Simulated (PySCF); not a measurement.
# C₂H₇As: electronic structure in real space

For C₂H₇As, the scripts below analyse its density (charges, bond critical points, surface potential), see where an electron leaves and enters and measure its response to a uniform field.

The runs use PySCF 2.14.0; levels as typed in each script, gas phase, geometry from GFN2-xTB.

**1. The starting structure**

10 atoms, charge 0, spin multiplicity 1.

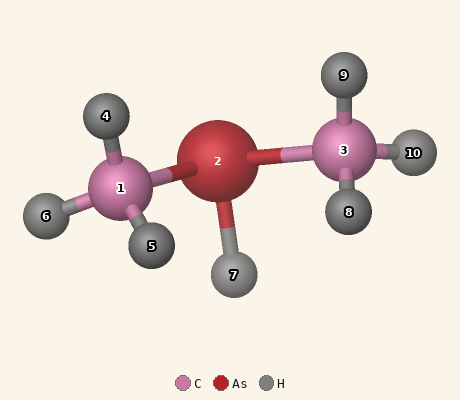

The geometry (carbon pink, arsenic red, hydrogen grey); atoms are numbered from 1 in the order of the file.

As a file:

| atom | x (Å) | y (Å) | z (Å) |
| --- | --- | --- | --- |
| C1 | 1.4747 | 0.8321 | -0.0143 |
| As2 | -0.0001 | -0.4776 | 0.0514 |
| C3 | -1.4742 | 0.8326 | -0.0143 |
| H4 | 1.5660 | 1.3196 | 0.9566 |
| H5 | 1.2971 | 1.5941 | -0.7711 |
| H6 | 2.4189 | 0.3342 | -0.2297 |
| H7 | 0.0001 | -0.7240 | -1.4371 |
| H8 | -1.2963 | 1.5945 | -0.7711 |
| H9 | -1.5653 | 1.3201 | 0.9566 |
| H10 | -2.4185 | 0.3350 | -0.2298 |

**2. Density, bond paths and surface potential (wB97X/def2-tzvp)**

Contents of input.py:

```python
import numpy as np
from pyscf import gto, scf, dft
from pyscf.scf import atom_ks, atom_hf
from scipy.linalg import block_diag

def solve(mol, dm0=None, hcore=None):
    mf = (dft.UKS if mol.spin else dft.RKS)(mol, xc='wb97x')
    mf.grids.level = 3
    mf = mf.density_fit(auxbasis='def2-universal-jkfit')
    mf.conv_tol, mf.max_cycle = 1e-8, 80
    if hcore is not None:
        mf.get_hcore = lambda *args: hcore
    mf.kernel(dm0)
    if not mf.converged:
        mf = mf.newton().run(mf.mo_coeff, mf.mo_occ, max_cycle=30)
    assert mf.converged, 'SCF not converged'
    return mf

mol = gto.M(atom='''
C      1.47474     0.83214    -0.01428
As    -0.00015    -0.47764     0.05143
C     -1.47423     0.83259    -0.01431
H      1.56596     1.31965     0.95662
H      1.29709     1.59412    -0.77106
H      2.41889     0.33424    -0.22973
H      0.00005    -0.72405    -1.43713
H     -1.29633     1.59452    -0.77108
H     -1.56532     1.32013     0.95659
H     -2.41853     0.33498    -0.22977
''', basis='def2-tzvp', charge=0, spin=0, verbose=4)
mf = solve(mol)
mf.analyze()
# spherically averaged free atoms, for the promolecule
atm = atom_ks.get_atm_nrks(mol, xc='wb97x')
pro = block_diag(*[(atm[a[0]][2] * atm[a[0]][3]) @ atm[a[0]][2].T for a in mol._atom])
np.savez('result.npz', e=mf.e_tot, c=mf.mo_coeff, occ=mf.mo_occ, eps=mf.mo_energy, pro=pro, dip=mf.dip_moment(verbose=0), s2=mf.spin_square()[0])
```

Command:

```console
$ OMP_NUM_THREADS=1 python input.py
```

What it wrote:

```text
[ENV] PYSCF_TMPDIR <dir>
[ENV] PYSCF_MAX_MEMORY 2200
[INPUT] verbose = 4
[INPUT] num. atoms = 10
[INPUT] num. electrons = 52
[INPUT] charge = 0
[INPUT] spin (= nelec alpha-beta = 2S) = 0
[INPUT] symmetry False subgroup None
[INPUT] Mole.unit = angstrom
[INPUT] Symbol           X                Y                Z      unit          X                Y                Z       unit  Magmom
[INPUT]  1 C      1.474740000000   0.832140000000  -0.014280000000 AA    2.786854704941   1.572516697296  -0.026985289059 Bohr   0.0
[INPUT]  2 As    -0.000150000000  -0.477640000000   0.051430000000 AA   -0.000283458919  -0.902608786137   0.097188614586 Bohr   0.0
[INPUT]  3 C     -1.474230000000   0.832590000000  -0.014310000000 AA   -2.785890944618   1.573367074052  -0.027041980843 Bohr   0.0
[INPUT]  4 H      1.565960000000   1.319650000000   0.956620000000 AA    2.959235522024   2.493777080282   1.807749805281 Bohr   0.0
[INPUT]  5 H      1.297090000000   1.594120000000  -0.771060000000 AA    2.451144858912   3.012450209692  -1.457092225607 Bohr   0.0
[INPUT]  6 H      2.418890000000   0.334240000000  -0.229730000000 AA    4.571039625449   0.631622059875  -0.434126782596 Bohr   0.0
[INPUT]  7 H      0.000050000000  -0.724050000000  -1.437130000000 AA    0.000094486306  -1.368256200491  -2.715782105396 Bohr   0.0
[INPUT]  8 H     -1.296330000000   1.594520000000  -0.771080000000 AA   -2.449708667057   3.013206100141  -1.457130020130 Bohr   0.0
[INPUT]  9 H     -1.565320000000   1.320130000000   0.956590000000 AA   -2.958026097304   2.494684148822   1.807693113498 Bohr   0.0
[INPUT] 10 H     -2.418530000000   0.334980000000  -0.229770000000 AA   -4.570359324044   0.633020457207  -0.434202371641 Bohr   0.0

nuclear repulsion = 194.90367625656
number of shells = 66
number of NR pGTOs = 251
number of NR cGTOs = 152
basis = def2-tzvp
ecp = {}

******** <class 'pyscf.df.df_jk.DFRKS'> ********
method = DFRKS
initial guess = minao
damping factor = 0
level_shift factor = 0
DIIS = <class 'pyscf.scf.diis.CDIIS'>
diis_start_cycle = 1
diis_space = 8
diis_damp = 0
SCF conv_tol = 1e-08
SCF conv_tol_grad = None
SCF max_cycles = 80
direct_scf = False
XC library pyscf.dft.libxc version 7.0.0
    S. Lehtola, C. Steigemann, M. J.T. Oliveira, and M. A.L. Marques.,  SoftwareX 7, 1–5 (2018)
XC functionals = wb97x
    J.-D. Chai and M. Head-Gordon.,  J. Chem. Phys. 128, 084106 (2008)
radial grids:
    Treutler-Ahlrichs [JCP 102, 346 (1995); DOI:10.1063/1.469408] (M4) radial grids

becke partition: Becke, JCP 88, 2547 (1988); DOI:10.1063/1.454033
pruning grids: <function nwchem_prune at 0xfa01143ab100>
grids dens level: 3
symmetrized grids: False
atomic radii adjust function: <function treutler_atomic_radii_adjust at 0xfa01143ab060>
small_rho_cutoff = 0
Set gradient conv threshold to 0.0001
Initial guess from minao.
tot grids = 117320
******** <class 'pyscf.df.df.DF'> ********
auxbasis = def2-universal-jkfit
******** <class 'pyscf.df.df.DF'> ********
auxbasis = auxmol.basis = def2-universal-jkfit
init E= -2315.58541728016
  HOMO = -0.281240213866869  LUMO = 0.019551758221513  gap/eV = 8.18497
cycle= 1 E= -2316.3242966162  delta_E= -0.739  |g|= 0.406  |ddm|= 2.39
  HOMO = -0.328202534139752  LUMO = 0.0971596105029471  gap/eV = 11.57469
cycle= 2 E= -2316.33477416455  delta_E= -0.0105  |g|= 0.327  |ddm|= 0.345
  HOMO = -0.329086397956921  LUMO = 0.0971351767459378  gap/eV = 11.59808
cycle= 3 E= -2316.34312228583  delta_E= -0.00835  |g|= 0.0257  |ddm|= 0.145
  HOMO = -0.335486351937341  LUMO = 0.0967419020492899  gap/eV = 11.76153
cycle= 4 E= -2316.34331404858  delta_E= -0.000192  |g|= 0.00661  |ddm|= 0.0378
  HOMO = -0.333481994933873  LUMO = 0.097536955540992  gap/eV = 11.72862
cycle= 5 E= -2316.34333120742  delta_E= -1.72e-05  |g|= 0.00177  |ddm|= 0.0123
  HOMO = -0.3337249304228  LUMO = 0.0974378114437863  gap/eV = 11.73254
cycle= 6 E= -2316.34333262496  delta_E= -1.42e-06  |g|= 0.000685  |ddm|= 0.00414
  HOMO = -0.333762591374771  LUMO = 0.0974511399000421  gap/eV = 11.73392
cycle= 7 E= -2316.3433328296  delta_E= -2.05e-07  |g|= 0.000165  |ddm|= 0.00178
  HOMO = -0.333771591168198  LUMO = 0.0974451034702172  gap/eV = 11.73400
cycle= 8 E= -2316.34333284739  delta_E= -1.78e-08  |g|= 3.67e-05  |ddm|= 0.000728
  HOMO = -0.333774187568618  LUMO = 0.0974433646952877  gap/eV = 11.73403
cycle= 9 E= -2316.34333284847  delta_E= -1.08e-09  |g|= 9.19e-06  |ddm|= 0.000215
  HOMO = -0.333774500209081  LUMO = 0.0974431316828177  gap/eV = 11.73403
Extra cycle  E= -2316.34333284852  delta_E= -5.18e-11  |g|= 3.72e-06  |ddm|= 3.87e-05
converged SCF energy = -2316.34333284852
**** SCF Summaries ****
Total Energy =                       -2316.343332848522550
Nuclear Repulsion Energy =             194.903676256560232
One-electron Energy =                -3609.676892085951295
Two-electron Energy =                 1098.429882980868570
Two-electron Coulomb Energy =         1195.000078364626233
DFT Exchange-Correlation Energy =      -96.570195383757664
HOMO-LUMO gap [eV] =                    11.734029440040725
**** MO energy ****
MO #1   energy= -425.638622203262  occ= 2
MO #2   energy= -53.8373918889467  occ= 2
MO #3   energy= -48.1259018741421  occ= 2
MO #4   energy= -48.125884122169   occ= 2
MO #5   energy= -48.1240676142694  occ= 2
MO #6   energy= -10.2527015843579  occ= 2
MO #7   energy= -10.2526963231999  occ= 2
MO #8   energy= -7.07100472519225  occ= 2
MO #9   energy= -5.13305851183393  occ= 2
MO #10  energy= -5.13288312469749  occ= 2
MO #11  energy= -5.12689663406049  occ= 2
MO #12  energy= -1.73163794534279  occ= 2
MO #13  energy= -1.73139403847019  occ= 2
MO #14  energy= -1.72688090748843  occ= 2
MO #15  energy= -1.72660439434896  occ= 2
MO #16  energy= -1.72444181526788  occ= 2
MO #17  energy= -0.86373804891392  occ= 2
MO #18  energy= -0.812421861707929 occ= 2
MO #19  energy= -0.679042816406714 occ= 2
MO #20  energy= -0.535127873288698 occ= 2
MO #21  energy= -0.530670349800468 occ= 2
MO #22  energy= -0.507023475300941 occ= 2
MO #23  energy= -0.503911407636435 occ= 2
MO #24  energy= -0.426220391988349 occ= 2
MO #25  energy= -0.416737636193184 occ= 2
MO #26  energy= -0.333774500209081 occ= 2
MO #27  energy= 0.0974431316828177 occ= 0
MO #28  energy= 0.105568272784801  occ= 0
MO #29  energy= 0.146325301780875  occ= 0
MO #30  energy= 0.153159821644996  occ= 0
MO #31  energy= 0.179564673367612  occ= 0
MO #32  energy= 0.187957886161308  occ= 0
MO #33  energy= 0.197734414711907  occ= 0
MO #34  energy= 0.216259089863254  occ= 0
MO #35  energy= 0.229172799477857  occ= 0
MO #36  energy= 0.275583803071479  occ= 0
MO #37  energy= 0.284944075973318  occ= 0
MO #38  energy= 0.286063266771922  occ= 0
MO #39  energy= 0.302841316462771  occ= 0
MO #40  energy= 0.32391745415484   occ= 0
MO #41  energy= 0.341215038071776  occ= 0
MO #42  energy= 0.389261043498627  occ= 0
MO #43  energy= 0.39900392984633   occ= 0
MO #44  energy= 0.421802024814177  occ= 0
MO #45  energy= 0.422864316382289  occ= 0
MO #46  energy= 0.436062589142566  occ= 0
MO #47  energy= 0.467874233536278  occ= 0
MO #48  energy= 0.48515521564444   occ= 0
MO #49  energy= 0.521142923132693  occ= 0
MO #50  energy= 0.533662756221618  occ= 0
MO #51  energy= 0.549154088258104  occ= 0
MO #52  energy= 0.556621367062371  occ= 0
MO #53  energy= 0.579427549763924  occ= 0
MO #54  energy= 0.582225198311709  occ= 0
MO #55  energy= 0.643643227725585  occ= 0
MO #56  energy= 0.648762371644395  occ= 0
MO #57  energy= 0.685351656025329  occ= 0
MO #58  energy= 0.767500582041166  occ= 0
...
pop of  4 H 2s            0.00370
pop of  4 H 3s            0.00238
pop of  4 H 2px           0.00007
pop of  4 H 2py           0.00041
pop of  4 H 2pz           0.00040
pop of  5 H 1s            0.86858
pop of  5 H 2s            0.00387
pop of  5 H 3s            0.00231
pop of  5 H 2px           0.00063
pop of  5 H 2py           0.00017
pop of  5 H 2pz           0.00005
pop of  6 H 1s            1.03749
pop of  6 H 2s            0.00316
pop of  6 H 3s            0.00066
pop of  6 H 2px           0.00012
pop of  6 H 2py           0.00022
pop of  6 H 2pz           0.00380
pop of  7 H 1s            0.87760
pop of  7 H 2s            0.00370
pop of  7 H 3s            0.00238
pop of  7 H 2px           0.00007
pop of  7 H 2py           0.00041
pop of  7 H 2pz           0.00040
pop of  8 H 1s            0.87292
pop of  8 H 2s            0.00367
pop of  8 H 3s            0.00227
pop of  8 H 2px           0.00006
pop of  8 H 2py           0.00021
pop of  8 H 2pz           0.00060
pop of  9 H 1s            0.86857
pop of  9 H 2s            0.00387
pop of  9 H 3s            0.00231
pop of  9 H 2px           0.00063
pop of  9 H 2py           0.00017
pop of  9 H 2pz           0.00005
 ** Mulliken atomic charges  **
charge of    0C =     -0.49971
charge of    1As =      0.32474
charge of    2C =     -0.49977
charge of    3H =      0.12026
charge of    4H =      0.11542
charge of    5H =      0.12440
charge of    6H =     -0.04545
charge of    7H =      0.11544
charge of    8H =      0.12028
charge of    9H =      0.12440
Dipole moment(X, Y, Z, Debye): -0.00042,  0.98863, -0.25521
Spherically averaged atomic KS for {'C', 'As', 'H'}

******** <class 'pyscf.scf.atom_ks.AtomSphAverageRKS'> ********
method = AtomSphAverageRKS
initial guess = vsap
damping factor = 0
level_shift factor = 0
diis_start_cycle = 1
diis_space = 12
SCF conv_tol = 1e-09
SCF conv_tol_grad = None
SCF max_cycles = 50
direct_scf = True
direct_scf_tol = 1e-13
XC library pyscf.dft.libxc version 7.0.0
    S. Lehtola, C. Steigemann, M. J.T. Oliveira, and M. A.L. Marques.,  SoftwareX 7, 1–5 (2018)
XC functionals = wb97x
    J.-D. Chai and M. Head-Gordon.,  J. Chem. Phys. 128, 084106 (2008)
radial grids:
    Treutler-Ahlrichs [JCP 102, 346 (1995); DOI:10.1063/1.469408] (M4) radial grids

becke partition: Becke, JCP 88, 2547 (1988); DOI:10.1063/1.454033
pruning grids: <function nwchem_prune at 0xfa01143ab100>
grids dens level: 3
symmetrized grids: False
atomic radii adjust function: <function treutler_atomic_radii_adjust at 0xfa01143ab060>
User specified grid scheme (100, 434)
small_rho_cutoff = 0
Set gradient conv threshold to 3.16228e-05
tot grids = 24752
init E= 157.341888410003
cycle= 1 E= 157.311765821491  delta_E= -0.0301  |g|=    0  |ddm|= 0.45
cycle= 2 E= 157.306112122087  delta_E= -0.00565  |g|=    0  |ddm|= 0.19
cycle= 3 E= 157.304886494259  delta_E= -0.00123  |g|=    0  |ddm|= 0.0821
cycle= 4 E= 157.304617437563  delta_E= -0.000269  |g|=    0  |ddm|= 0.0393
cycle= 5 E= 157.304558240081  delta_E= -5.92e-05  |g|=    0  |ddm|= 0.0182
cycle= 6 E= 157.304545196765  delta_E= -1.3e-05  |g|=    0  |ddm|= 0.00858
cycle= 7 E= 157.304542322678  delta_E= -2.87e-06  |g|=    0  |ddm|= 0.00402
cycle= 8 E= 157.304541689261  delta_E= -6.33e-07  |g|=    0  |ddm|= 0.00189
cycle= 9 E= 157.304541549667  delta_E= -1.4e-07  |g|=    0  |ddm|= 0.000886
cycle= 10 E= 157.304541518902  delta_E= -3.08e-08  |g|=    0  |ddm|= 0.000416
cycle= 11 E= 157.304541512122  delta_E= -6.78e-09  |g|=    0  |ddm|= 0.000195
cycle= 12 E= 157.304541510628  delta_E= -1.49e-09  |g|=    0  |ddm|= 9.17e-05
cycle= 13 E= 157.304541510217  delta_E= -4.11e-10  |g|=    0  |ddm|= 2.44e-05
Extra cycle  E= 157.304541510208  delta_E= -9.09e-12  |g|=    0  |ddm|= 7.13e-06
Atomic HF for atom  C  converged. SCF energy = 157.304541510208

******** <class 'pyscf.scf.atom_ks.AtomSphAverageRKS'> ********
method = AtomSphAverageRKS
initial guess = vsap
damping factor = 0
level_shift factor = 0
diis_start_cycle = 1
diis_space = 12
SCF conv_tol = 1e-09
SCF conv_tol_grad = None
SCF max_cycles = 50
direct_scf = True
direct_scf_tol = 1e-13
XC library pyscf.dft.libxc version 7.0.0
    S. Lehtola, C. Steigemann, M. J.T. Oliveira, and M. A.L. Marques.,  SoftwareX 7, 1–5 (2018)
XC functionals = wb97x
    J.-D. Chai and M. Head-Gordon.,  J. Chem. Phys. 128, 084106 (2008)
radial grids:
    Treutler-Ahlrichs [JCP 102, 346 (1995); DOI:10.1063/1.469408] (M4) radial grids

becke partition: Becke, JCP 88, 2547 (1988); DOI:10.1063/1.454033
pruning grids: <function nwchem_prune at 0xfa01143ab100>
grids dens level: 3
symmetrized grids: False
atomic radii adjust function: <function treutler_atomic_radii_adjust at 0xfa01143ab060>
User specified grid scheme (100, 434)
small_rho_cutoff = 0
Set gradient conv threshold to 3.16228e-05
tot grids = 22928
init E= -2040.68051541567
cycle= 1 E= -2040.68773772088  delta_E= -0.00722  |g|=    0  |ddm|= 0.342
cycle= 2 E= -2040.69055279771  delta_E= -0.00282  |g|=    0  |ddm|= 0.334
cycle= 3 E= -2040.70251641172  delta_E= -0.012  |g|=    0  |ddm|= 0.165
cycle= 4 E= -2040.70252613138  delta_E= -9.72e-06  |g|=    0  |ddm|= 0.0196
cycle= 5 E= -2040.70256151578  delta_E= -3.54e-05  |g|=    0  |ddm|= 0.00929
cycle= 6 E= -2040.70256155179  delta_E= -3.6e-08  |g|=    0  |ddm|= 0.00111
cycle= 7 E= -2040.70256167932  delta_E= -1.28e-07  |g|=    0  |ddm|= 0.000548
cycle= 8 E= -2040.70256167947  delta_E= -1.47e-10  |g|=    0  |ddm|= 7.81e-05
Extra cycle  E= -2040.70256167957  delta_E= -9.96e-11  |g|=    0  |ddm|= 6.13e-05
Atomic HF for atom  As  converged. SCF energy = -2040.70256167957

******** <class 'pyscf.scf.atom_ks.AtomSphAverageRKS'> ********
method = AtomSphAverageRKS
initial guess = vsap
damping factor = 0
level_shift factor = 0
diis_start_cycle = 1
diis_space = 12
SCF conv_tol = 1e-09
SCF conv_tol_grad = None
SCF max_cycles = 50
direct_scf = True
direct_scf_tol = 1e-13
XC library pyscf.dft.libxc version 7.0.0
    S. Lehtola, C. Steigemann, M. J.T. Oliveira, and M. A.L. Marques.,  SoftwareX 7, 1–5 (2018)
XC functionals = wb97x
    J.-D. Chai and M. Head-Gordon.,  J. Chem. Phys. 128, 084106 (2008)
radial grids:
    Treutler-Ahlrichs [JCP 102, 346 (1995); DOI:10.1063/1.469408] (M4) radial grids

becke partition: Becke, JCP 88, 2547 (1988); DOI:10.1063/1.454033
pruning grids: <function nwchem_prune at 0xfa01143ab100>
grids dens level: 3
symmetrized grids: False
atomic radii adjust function: <function treutler_atomic_radii_adjust at 0xfa01143ab060>
User specified grid scheme (100, 434)
small_rho_cutoff = 0
Set gradient conv threshold to 3.16228e-05
tot grids = 26240
init E= 194.519808932913
cycle= 1 E= 194.51184312525  delta_E= -0.00797  |g|=    0  |ddm|= 0.202
cycle= 2 E= 194.511803272354  delta_E= -3.99e-05  |g|=    0  |ddm|= 0.0169
cycle= 3 E= 194.511802302607  delta_E= -9.7e-07  |g|=    0  |ddm|= 0.0026
cycle= 4 E= 194.511802278244  delta_E= -2.44e-08  |g|=    0  |ddm|= 0.000412
cycle= 5 E= 194.51180227763  delta_E= -6.15e-10  |g|=    0  |ddm|= 6.54e-05
Extra cycle  E= 194.511802277614  delta_E= -1.55e-11  |g|=    0  |ddm|= 1.04e-05
Atomic HF for atom  H  converged. SCF energy = 194.511802277614
```

Wall time 20 s (1 thread of Arm Neoverse V2, shared host); peak memory 0.6 GiB.

The free atoms at the end serve only for the promolecule density; their printed energies are not used.

**3. Post-processing**

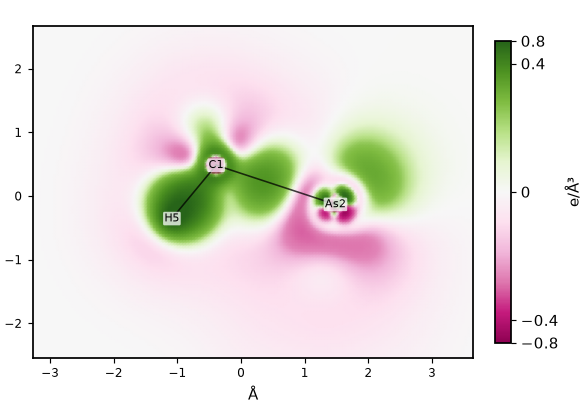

Deformation density (molecule less spherical, spin-averaged free atoms) in the plane of C1, As2 and H5; colour scale in e/Å³, logarithmic beyond ±0.1; green: gain, pink: loss.

> How much density has each bond gained at its critical point, relative to the free atoms?

C1–H5: +0.72 e/Å³ at the bond critical point (bond length 1.09 Å, Mayer order 1.0). C1–As2: +0.21 e/Å³ at the bond critical point (bond length 1.97 Å, Mayer order 1.0). In all, 2.3 electrons are displaced relative to the promolecule.

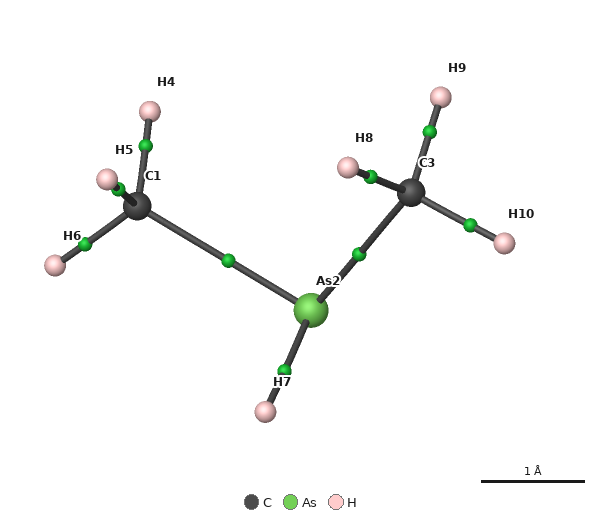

Molecular graph of the electron density (QTAIM): bond paths, bond critical points (green), ring points (magenta, if any); weak paths are dashed.

> How many critical points of each kind are there, and does the count close?

10 nuclei, 9 bond, 0 ring and 0 cage critical points: 10 − 9 + 0 − 0 = 1, as the Poincaré–Hopf relation requires.

> What does the calculation give at each kind of bond critical point?

| bond | length (Å) | ρ (a.u.) | ∇²ρ (a.u.) | ε | H (a.u.) |
| --- | --- | --- | --- | --- | --- |
| C1–H5 (×2) | 1.089 | 0.278 | −0.94 | 0.01 | −0.280 |
| C1–H6 (×2) | 1.089 | 0.277 | −0.94 | 0.01 | −0.279 |
| C1–H4 (×2) | 1.090 | 0.276 | −0.93 | 0.01 | −0.278 |
| As2–H7 | 1.509 | 0.154 | −0.10 | 0.04 | −0.110 |
| As2–C3 (×2) | 1.973 | 0.136 | −0.08 | 0.04 | −0.083 |

> What kind of interaction is C1–H4?

Shared-shell (covalent): ρ = 0.276, ∇²ρ = −0.93, H = −0.278 a.u.

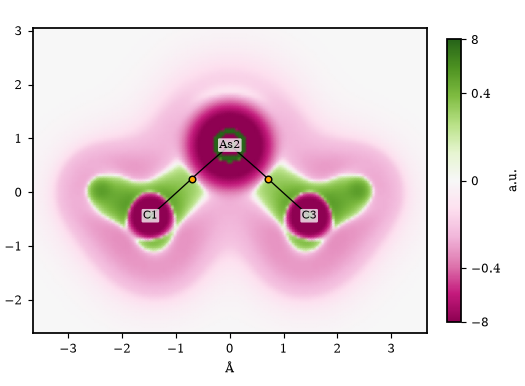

Negative Laplacian of the density (−∇²ρ) in the plane of C1, As2 and C3 (green positive, pink negative, colour scale in a.u., logarithmic beyond ±0.04), with bond paths and bond critical points (dots).

> At which bond critical points in this plane is charge locally concentrated, and at which depleted?

Concentrated (∇²ρ < 0): As2–C3 and C1–As2 (−0.08 a.u.). At none is it depleted.

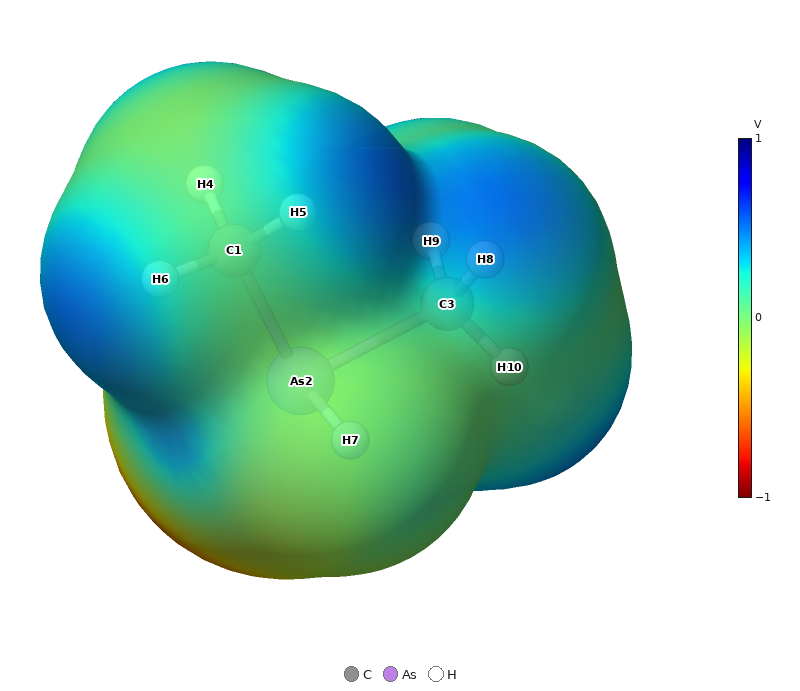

Electrostatic potential on the surface of electron density 0.001 a.u.

> Where are the extremes of the potential on the surface?

Highest: 0.57 V, about equally far (1.8 Å) from H4 and H9. Further maxima include 0.54 V, 1.4 Å from H5, and at symmetry-equivalent points. Lowest: −0.90 V, 2.5 Å from As2. Further minima include −0.03 V, about equally far (1.8 Å) from C1, H4, H5 and H6, and at symmetry-equivalent points; −0.01 V, 1.6 Å from H7, and at symmetry-equivalent points.

[end of part 1 of 3]
